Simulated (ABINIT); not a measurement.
# Beyond one shot: InP (F-43m), part 2 of 2

How far does self-consistency move the gap of InP (F-43m)?

ABINIT 10.8.3; PBE and many-body steps on it, plane waves. Known limits of the many-body steps: not at the basis limit; mesh may overstate the screening; no spin-orbit coupling; coarse k mesh.

So far. Step 3 (Screening, 4×4×4 mesh, 387 bands, screening to 359.2 eV): Local fields lower ε∞ by 5 %. On a Γ-centred mesh this coarse the value itself is usually too large, while a short band sum pulls it down. Step 4 (G0W0): The gap on the mesh goes from 0.69 eV to 1.35 eV, a correction of +0.67 eV.

## (5) evGW0, cycle 1

This step: evGW0 on PBE, plane waves, norm-conserving pseudopotentials.

run.abi reads:

```
acell 3*1.0 Angstrom
rprim 
  -0.000000000000 2.934350000000 2.934350000000
  2.934350000000 -0.000000000000 2.934350000000
  2.934350000000 2.934350000000 -0.000000000000
ntypat 2
znucl 49 15
natom 2
typat 1 2
xred 
  0.000000000000 0.000000000000 0.000000000000
  0.250000000000 0.250000000000 0.250000000000
pp_dirpath "pseudos"
pseudos "In.upf, P.upf"
ecut 33
ngkpt 4 4 4
nshiftk 1
shiftk 0 0 0
kptopt 1
chksymbreak 0
istwfk *1
occopt 1
irdwfk 1
optdriver 4
nband 387
gwcalctyp 10
ecutsigx 33
symsigma 1
nkptgw 8
kptgw 
  0.0000000000 0.0000000000 0.0000000000
  0.2500000000 0.0000000000 0.0000000000
  0.5000000000 0.0000000000 0.0000000000
  0.2500000000 0.2500000000 0.0000000000
  0.5000000000 0.2500000000 0.0000000000
  -0.2500000000 0.2500000000 0.0000000000
  0.5000000000 0.5000000000 0.0000000000
  -0.2500000000 0.5000000000 0.2500000000
bdgw 
  11 23
  11 23
  11 23
  11 23
  11 23
  11 23
  11 23
  11 23
ecuteps 13.2
irdscr 1
ppmodel 1
indata_prefix "in"
outdata_prefix "out"
tmpdata_prefix "tmp"
```

On the command line:

```sh
$ OMP_NUM_THREADS=1 mpirun -n 8 abinit run.abi > log
```

Log:

```text
.Version 10.8.3 of ABINIT. v10.8.2 released Aug 2026.

 Symmetries : space group F-4 3 m (#216); Bravais cF (face-center cubic)
[... echo of the input left out ...]
== DATASET  1 ==================================================================
-   mpi_nproc: 8, omp_nthreads: 1 (-1 if OMP is not activated)

--- !DatasetInfo
iteration_state: {dtset: 1, }
dimensions: {natom: 2, nkpt: 8, mband: 387, nsppol: 1, nspinor: 1, nspden: 1, mpw: 3119, }
cutoff_energies: {ecut:  33.0, pawecutdg:  -1.0, }
electrons: {nelect:   2.60000000E+01, charge:   0.00000000E+00, occopt:   1.00000000E+00, tsmear:   1.00000000E-02, }

 SIGMA: Calculation of the GW corrections

 Based on a program developped by R.W. Godby, V. Olevano, G. Onida, and L. Reining.
 Incorporated in ABINIT by V. Olevano, G.-M. Rignanese, and M. Torrent.
.Using double precision arithmetic ; gwpc =  8

[... cell and pseudopotentials left out ...]
--------------------------------------------------------------------------------

 ==== K-mesh for the wavefunctions ====
 Number of points in the irreducible wedge :     8
[... list of points left out ...]
 Together with 24 symmetry operations and time-reversal symmetry
 yields    64 points in the full Brillouin Zone.

 ==== Q-mesh for screening function ====
 Number of points in the irreducible wedge :     8
[... list of points left out ...]
 Together with 24 symmetry operations and time-reversal symmetry
 yields    64 points in the full Brillouin Zone.

 vcoul_init : cutoff-mode = AUXILIARY_FUNCTION
 q-points for optical limit:   1
     1)      0.000010    0.000020    0.000030
 setmesh: FFT mesh size selected  =    45x   45x   45
          total number of points  =        91125

 Number of electrons calculated from density =   26.0000; Expected =   26.0000
[...]
spin       : 1
KS_gap     :    4.074
QP_gap     :    4.657
Delta_QP_KS:    0.583
data: !SigmaeeData |
     Band     E_DFT   <VxcDFT>   E(N-1)  <Hhartree>   SigX  SigC[E(N-1)]    Z     dSigC/dE  Sig[E(N)]  DeltaE  E(N)_pert E(N)_diago
[...]
--- !SelfEnergy_ee
iteration_state: {dtset: 1, }
kpoint     : [  -0.250,    0.500,    0.250, ]
spin       : 1
KS_gap     :    7.186
QP_gap     :    7.772
Delta_QP_KS:    0.586
data: !SigmaeeData |
     Band     E_DFT   <VxcDFT>   E(N-1)  <Hhartree>   SigX  SigC[E(N-1)]    Z     dSigC/dE  Sig[E(N)]  DeltaE  E(N)_pert E(N)_diago
[...]
22    19.405    -8.931    19.405    28.336    -2.766    -6.580     0.742    -0.348    -9.239    -0.307    19.097    18.990
       23    21.611   -11.083    21.611    32.694    -3.941    -7.615     0.701    -0.426   -11.415    -0.332    21.279    21.138

 New Fermi energy :        1.738622E-01 Ha ,    4.731031E+00 eV

 === QP Band Gaps ===
  >>>> For spin  1
   Minimum direct gap =   1.5494 [eV], located at k-point      :   0.0000  0.0000  0.0000
   Fundamental gap    =   1.5494 [eV], Top of valence bands at :   0.0000  0.0000  0.0000
                                       Bottom of conduction at :   0.0000  0.0000  0.0000

 writing QP data on file : out_QPS

 Convergence of QP corrections
 >>>>> For spin  1 <<<<<
.  kptgw no:  1; Maximum DeltaE = ( -12.239  -0.000) for band index:  1
.  kptgw no:  2; Maximum DeltaE = (   0.033   0.000) for band index:  2
.  kptgw no:  3; Maximum DeltaE = (  -0.060  -0.000) for band index:  1
[...]
.  kptgw no:  7; Maximum DeltaE = (  -0.142   0.000) for band index:  2
.  kptgw no:  8; Maximum DeltaE = (  -0.086  -0.000) for band index:  2

== END DATASET(S) ==============================================================
================================================================================

 -outvars: echo values of variables after computation  --------
           etotal      0.0000000000E+00
            nband         387
             nkpt           8
          spgroup         216
 [... the other variables as echoed above ...]

 Calculation completed.
```

It took 40 min on 8 MPI ranks of AMD EPYC 7B13 (Zen 3), shared host; peak memory 6.3 GiB; 5.4 h of CPU time.

This step gave:

```
quasiparticle gap on the mesh                         : 1.550 eV
gap of the density functional on the mesh             : 0.6876 eV
k of the valence top                                  : 0, 0, 0
k of the conduction bottom                            : 0, 0, 0
Z at the valence top                                  : 0.775
Z at the conduction bottom                            : 0.79
least direct quasiparticle gap on the computed points : 1.550 eV
```

Against G0W0 in ABINIT (4×4×4 mesh, 387 bands, screening to 359.2 eV, Godby-Needs plasmon pole), the gap moves by +0.196 eV. This first cycle still uses the starting levels; it takes the full correction, at all points of the mesh, and its linearised value is 1.354 eV.

## (6) evGW0, cycle 2

The corrected levels of the last cycle go back in.

Edit run.abi of step 5 so:

```diff
@@ -50,2 +50,3 @@
 ppmodel 1
+irdqps 1
 indata_prefix "in"
```

Log:

```text
.Version 10.8.3 of ABINIT. v10.8.2 released Aug 2026.

 Symmetries : space group F-4 3 m (#216); Bravais cF (face-center cubic)
[... echo of the input left out ...]
== DATASET  1 ==================================================================
-   mpi_nproc: 8, omp_nthreads: 1 (-1 if OMP is not activated)

--- !DatasetInfo
iteration_state: {dtset: 1, }
dimensions: {natom: 2, nkpt: 8, mband: 387, nsppol: 1, nspinor: 1, nspden: 1, mpw: 3119, }
cutoff_energies: {ecut:  33.0, pawecutdg:  -1.0, }
[...]
.  kptgw no:  3; Maximum DeltaE = (  -0.029  -0.000) for band index:  1
[...]
.  kptgw no:  7; Maximum DeltaE = (   0.079  -0.001) for band index: 13
.  kptgw no:  8; Maximum DeltaE = (   0.081  -0.000) for band index: 12

== END DATASET(S) ==============================================================
================================================================================

 -outvars: echo values of variables after computation  --------
           etotal      0.0000000000E+00
            nband         387
             nkpt           8
          spgroup         216
 [... the other variables as echoed above ...]

 Calculation completed.
```

It took 40 min on 8 MPI ranks; peak memory 6.3 GiB.

Numbers from this step:

- quasiparticle gap on the mesh: 1.428 eV
- gap of the density functional on the mesh: 0.6876 eV
- k of the valence top: 0, 0, 0
- k of the conduction bottom: 0, 0, 0
- least direct quasiparticle gap on the computed points: 1.428 eV

Against the cycle before, the gap moves by −0.122 eV.

## (7) The runs together

Times are wall times on 8 MPI ranks of AMD EPYC 7B13 (Zen 3), shared host, good to a factor of about two. A run's time includes the screening step that it read.

```tsv
run	mesh	bands	screening cutoff (eV)	DFT gap (eV)	gap on the mesh (eV)	direct (eV)	ε∞ used	time
G0W0	4×4×4	387	359.2	0.688	1.354	1.354	47.17	6.5 min
evGW0, cycle 1	4×4×4	387	359.2	0.688	1.550	1.550	47.17	43 min
evGW0, cycle 2	4×4×4	387	359.2	0.688	1.428	1.428	47.17	43 min
```

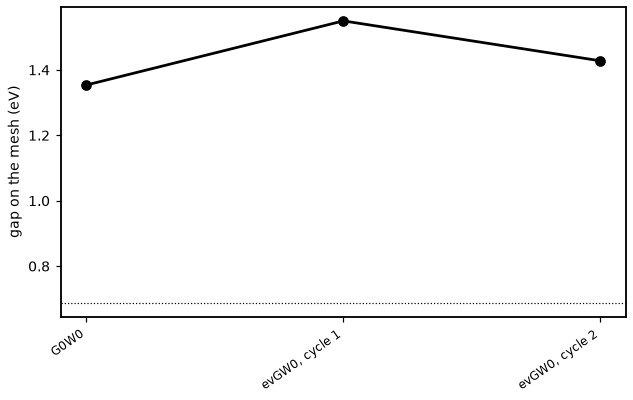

The gap through the cycles; the dotted line is the starting gap.

## (8) What came out

- G0W0: 1.354 eV
- evGW0, cycle 1: 1.550 eV
- evGW0, cycle 2: 1.428 eV
- known limits: not at the basis limit; mesh may overstate the screening; no spin-orbit coupling; coarse k mesh

In words: Only the bands that the input lists are updated; the others, empty or deep, keep the functional's energies or take a rigid shift. evGW0 ends at 1.43 eV, +0.07 eV from G0W0, after 2 cycles that took 81 min beside the first screening; the last moved the gap by 0.122 eV, so the loop had not settled. The first cycle of evGW0 takes the full correction, without the factor Z, so it overshoots the one-shot value. Bands and cutoff are finite, so the gap is not at the basis limit. The miss can reach some tenths of an eV and take either sign; the mesh is an error of its own. The 4×4×4 mesh is coarse for this cell, which bears on the long-range parts of exchange and screening. The RPA ε∞ on this mesh reaches over 25; with a narrow direct gap a coarse mesh can overstate it, and the correction is then too small. The many-body steps are scalar-relativistic: spin-orbit coupling is not in them.

[Paths, hosts, dates, memory and timing lines, banners, echoed tables and standing remarks are left out of the program output.]

[Logs are printed without paths, hosts, clocks, repeated set-up lines and the standing remarks that a program may print on its own settings, such as how far it seeks lower states.]

[Runs of the session that timed out or met a known fault of the program may be left out.]

[Hosts, paths, dates, database ids (printed as entryN), source tags and the programs' standing remarks are cut or masked in the printed files.]

[G0W0 gaps are taken among the corrected bands and points alone; a level outside them can change the order at an edge.]

[Where the unnamed code stands beside ABINIT at settings called matched, ABINIT's density can come from a denser mesh and the files from another edition; pairs whose starting gaps differed by over 0.03 eV were left out, so agreement reads better than it is.]
